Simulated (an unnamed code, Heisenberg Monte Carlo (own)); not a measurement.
# From J_ij to an ordering temperature, by hand: Fe

Given the computed couplings of Fe, work out by hand what they imply, and check the program's own numbers.

Calculated with the unnamed code; PBE; plane-wave spin-polarised DFT, collinear, default PAW files, exchange couplings from one run's states.

The database entry behind the starting cell differs from later determinations by our own check (an axis about 0.7 % long against later determinations), so it need not match the best structure at ambient conditions.

In doubt: warnings of the run leave room for a lower electronic state (unnamed code), so energies may not be the lowest and differences between runs may mislead.

**1. The starting structure**

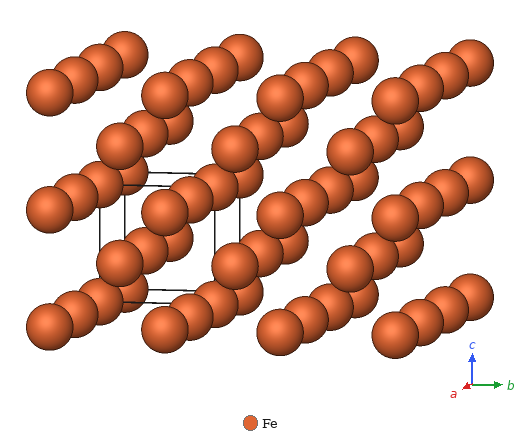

The starting structure, seen slightly off an axis (iron orange). 3×3×2 cells are drawn. This picture shows the conventional cell, with its axes. Some periodic images of atoms are drawn too.

**2. The couplings**

File input.yaml:

```yaml
crystal:
  lattice:
    - [-1.443, 1.443, 1.443]
    - [1.443, -1.443, 1.443]
    - [1.443, 1.443, -1.443]
  atoms:
    - { symbol: Fe, position: [0.0, 0.0, 0.0], spin: 2.3 }
magnetization:
  spin_polarized: true
kpoints:
  mp_grid: { grid: [22, 22, 22] }
  band_path:
    path:
      - [0.0, 0.0, 0.0]
      - [0.5, -0.5, 0.5]
      - [0.0, 0.0, 0.5]
      - [0.0, 0.0, 0.0]
      - [0.25, 0.25, 0.25]
      - [0.5, -0.5, 0.5]
      - [0.25, 0.25, 0.25]
    npoints: 11
hamiltonian:
  xc: pbe
scf:
  occupations: { method: fermi_dirac, width: 0.15 }
  lower_state_search: "off"
output:
  write_bands: true
  eigenstates:
    nscf_kmesh: { grid: [22, 22, 22] }
    top_band: c16
    exchange_couplings: { magnetic: [{ species: Fe }] }
checkpoint:
  read: ground.run
```

Run with:

```
$ dft run input.yaml --threads 2 --pin off --max-ram 5120MiB --backend cpu --events-out ev --progress --plain --runs-dir out
```

Numbers of over 12 decimals in the logs are rounded to 6 here.

Log:

```text
[...]
k-point 0 ↑: bands = [... 4 lower, 9.0827, 15.0763, 15.0763, 15.0763, 16.1983, 16.1983, 41.1601, 41.1601, ... 2 higher]
  k-point 1 ↑: bands = [... 4 lower, 9.1653, 15.0546, 15.0751, 15.1191, 16.1761, 16.1999, 40.6207, 41.0541, ... 2 higher]
  k-point 2 ↑: bands = [... 4 lower, 9.4098, 14.9916, 15.0667, 15.2453, 16.1198, 16.2052, 39.2684, 40.6726, ... 2 higher]
  k-point 327 ↓: bands = [... 4 lower, 14.6029, 14.6029, 19.6189, 19.6189, 19.6189, 26.9851, 26.9851, 26.9851, ... 2 higher]
[key lines of the parts left out:]
SCF converged after 2 iterations
Magnetization: 2.2720 μB (9.1360 up, 6.8640 down)
Free energy (F): -4480.501272 eV
Fermi energy:    17.313319 eV
```

Elapsed: 7.6 min, on 2 threads of Arm Neoverse V2, shared host; peak memory 1.1 GiB.

This run about the ferromagnetic state, at constrained moments, gave the couplings below. The convention is E = −Σ J_ij e_i·e_j over ordered pairs of unit vectors, so every pair counts twice and J > 0 favours parallel moments. The Fe atoms that carry the moments see the same couplings, so one of them stands for all; s is +1 for neighbours whose moment is parallel in this state and −1 for opposed ones.

| distance (Å) | neighbours z | s | J (meV) |
| --- | --- | --- | --- |
| 2.50 | 8 | +1 | 9.71 |
| 2.89 | 6 | +1 | 11.7 |
| 4.08 | 12 | +1 | 0.00607 |
| 4.79 | 24 | +1 | -1.98 |
| 5.00 | 8 | +1 | 0.554 |
| 5.77 | 6 | +1 | 0.0716 |
| 6.29 | 24 | +1 | -0.0171 |
| 6.45 | 24 | +1 | 0.0856 |
| 7.07 | 24 | +1 | -0.0565 |
| 7.50 | 8 | +1 | 1.31 |
| 7.50 | 24 | +1 | 0.19 |
| 8.16 | 12 | +1 | -0.00308 |
| 8.54 | 48 | +1 | -0.0696 |

Shells beyond 8.54 Å are left out: from this cut on the running sum stays, over the next shells, within 2.5 % of the sum out to 10.3 Å, so closeness to the program's value is partly built in; the exercise shows the formula.

**3. Mean-field temperature**

Replace the neighbours of one spin by their thermal mean, ⟨e_j⟩ = s_j m ẑ. Since each pair enters the energy twice, the spin feels E = −h e_z with h = 2 J₀ m and J₀ = Σ z s J. A classical unit vector in this field has m = L(h/k_BT), and the Langevin function starts as L(x) ≈ x/3. A solution with m ≠ 0 first appears where 2 J₀/(3 k_BT) = 1.

| distance (Å) | z × s × J | term (meV) | running J₀ (meV) | 2 J₀/3k_B (K) |
| --- | --- | --- | --- | --- |
| 2.50 | 8 × (+1) × (9.71) | 77.7 | 77.7 | 601 |
| 2.89 | 6 × (+1) × (11.7) | 70.2 | 148 | 1144 |
| 4.08 | 12 × (+1) × (0.00607) | 0.0728 | 148 | 1145 |
| 4.79 | 24 × (+1) × (-1.98) | -47.5 | 100 | 777 |
| 5.00 | 8 × (+1) × (0.554) | 4.43 | 105 | 811 |
| 5.77 | 6 × (+1) × (0.0716) | 0.430 | 105 | 815 |
| 6.29 | 24 × (+1) × (-0.0171) | -0.410 | 105 | 811 |
| 6.45 | 24 × (+1) × (0.0856) | 2.05 | 107 | 827 |
| 7.07 | 24 × (+1) × (-0.0565) | -1.36 | 106 | 817 |
| 7.50 | 8 × (+1) × (1.31) | 10.5 | 116 | 898 |
| 7.50 | 24 × (+1) × (0.19) | 4.56 | 121 | 933 |
| 8.16 | 12 × (+1) × (-0.00308) | -0.0370 | 121 | 933 |
| 8.54 | 48 × (+1) × (-0.0696) | -3.34 | 117 | 907 |

With k_B = 0.08617 meV/K: T = 2 × 117.2 / (3 × 0.08617) = 907 K. The program, summing all shells, gives 905 K.

**4. Spin waves**

A small precession e_i ∝ exp(iq·R_i) about the ferromagnet obeys ħω(q) = (2g/μ)[J(0) − J(q)], without damping, with g = 2, μ = 2.287 the moment in Bohr magnetons that a rotation carries, and J(q) = Σ J cos(q·R). At the point P, q = (0.250, 0.250, 0.250) in fractions of the reciprocal vectors:

| distance (Å) | z | Σ cos(q·R) | (z − Σ cos) × J (meV) |
| --- | --- | --- | --- |
| 2.50 | 8 | 0.00 | 77.7 |
| 2.89 | 6 | -6.00 | 140 |
| 4.08 | 12 | 12.00 | 0 |
| 4.79 | 24 | 0.00 | -47.5 |
| 5.00 | 8 | -8.00 | 8.86 |
| 5.77 | 6 | 6.00 | 0 |
| 6.29 | 24 | 0.00 | -0.410 |
| 6.45 | 24 | -24.00 | 4.11 |
| 7.07 | 24 | 24.00 | 0 |
| 7.50 | 8 | 0.00 | 10.5 |
| 7.50 | 24 | 0.00 | 4.56 |
| 8.16 | 12 | 12.00 | 0 |
| 8.54 | 48 | 0.00 | -3.34 |

The sum is 195 meV, so ħω = 4 × 194.8 / 2.287 = 341 meV. The program's branch has 346 meV there.

**5. Spin-wave stiffness**

For small q, 1 − cos(q·R) ≈ (q·R)²/2, and the mean over directions gives q²R²/6. So ħω = D q² with D = (4/μ) Σ z J R²/6 = 207 meV Å² from the listed shells; the program's fit gives 172 meV Å². The weight R² lets far shells count more here than in J₀, so the short table is less accurate for D.

**6. Energies of other orders**

The energy of a collinear order is −Σ z s J a spin, with the signs s of that order. Summed by program over every pair out to 10.3 Å, against the free energies of self-consistent runs at a smearing of 0.15 eV (meV a magnetic atom, above «ferro +»; q in fractions of the reciprocal vectors of the smallest cell):

| typed order | from the couplings | self-consistent | largest moment (μB) |
| --- | --- | --- | --- |
| antiferro q=(0,0,1/2) +− | 140 | 198 | 2.08 |

**7. Results**

- J₀ from the table: 117 meV
- mean-field temperature by hand: 907 K
- mean-field temperature of the program: 905 K
- magnon at P, by hand and by the program: 341 and 346 meV
- spin-wave stiffness, by hand and by the program: 207 and 172 meV Å²

**Reading.** The table gives J₀ = 117 meV and a mean-field temperature of 907 K, 0.26 % from the program's value. Summed by distance, the neighbours at 2.50 Å support the order most, with 77.7 meV. The negative terms, 5 of 13, work against the order and lower J₀ by 52.7 meV together. The couplings miss the energies of the other orders by up to 29 %; leaving out the last 1 Å of pairs moves the sums by up to 6.38 meV. Fluctuations lower the estimate: 600 K by Tyablikov, 664 K by Monte Carlo (own code), smoothed heat-capacity peak and 733 K by its susceptibility peak, against 905 K in mean field.

What this leaves open: This exercise is set only for crystals whose listed pairs give the program's mean-field value within 4 %, so that agreement is no test of the method. Temperatures are for classical spins of fixed length. Moments collapsed or turned in other starts, so a Heisenberg model is a rough guide here. The cell is a database entry; whether it is the phase that this substance takes at low temperature was not checked, so the results belong to this structure alone. The program's own search for lower states was off in the run that this rests on.

[Logs and program files are shortened in this print: banners, set-up blocks, solver, clock and traceback lines can be left out without a mark of their own.]

[Logs are printed without paths, hosts, clocks, repeated set-up lines and the standing remarks that a program may print on its own settings, such as how far it seeks lower states.]

[Hosts, paths, dates, database ids (printed as entryN), source tags and the programs' standing remarks are cut or masked in the printed files.]

[Where a cell is said to come from a database of computed structures, the database is the Materials Project.]
